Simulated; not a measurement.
# PtSeS and PtTeSe side by side

PtSeS and PtTeSe in single layers of one structure, both calculated with the PBE functional. They differ in one element alone, S and Te, which stand in one column of the periodic table. Each panel has its zero at its own valence-band top.

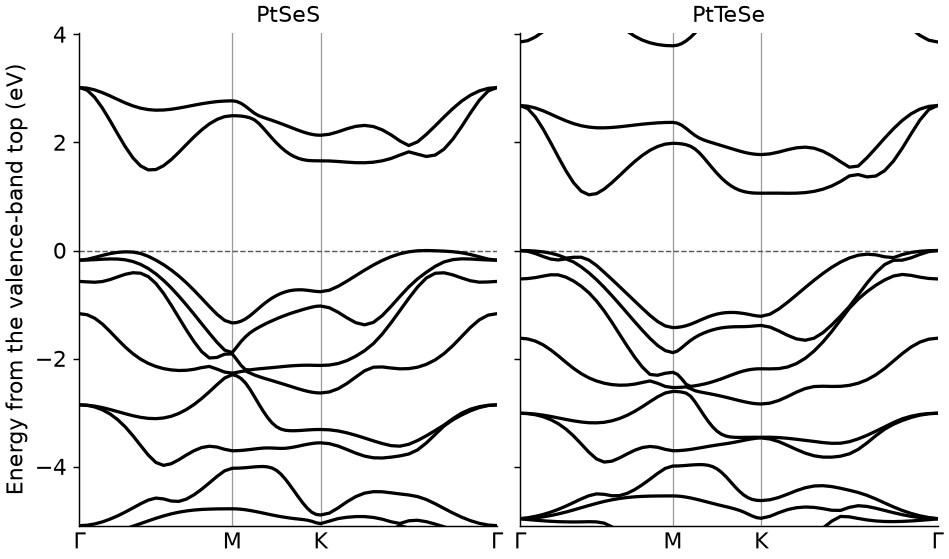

| compound | a (Å) | gap on the path (eV) | kind | valence top | conduction bottom |
| --- | --- | --- | --- | --- | --- |
| PtSeS | 3.66 | 1.49 | indirect | between Γ and K (about 40 % of the way from Γ) | between Γ and M (about 45 % of the way from Γ) |
| PtTeSe | 3.89 | 1.03 | indirect | Γ | between Γ and M (about 45 % of the way from Γ) |

From PtSeS to PtTeSe the gap falls, from 1.49 to 1.03 eV. Both gaps are indirect on this path. Spin–orbit coupling is left out, which matters most for the heaviest of them.

Measured cost of the runs behind these results (SCF and bands, PBE, 3 atoms, k-mesh 8×8×1, cutoff 420 eV), all on 4 threads of Intel Xeon 6975P-C (Granite Rapids), shared host:

| formula | wall time |
| --- | --- |
| PtSeS | 4.9 s |
| TePtSe | 5.7 s |
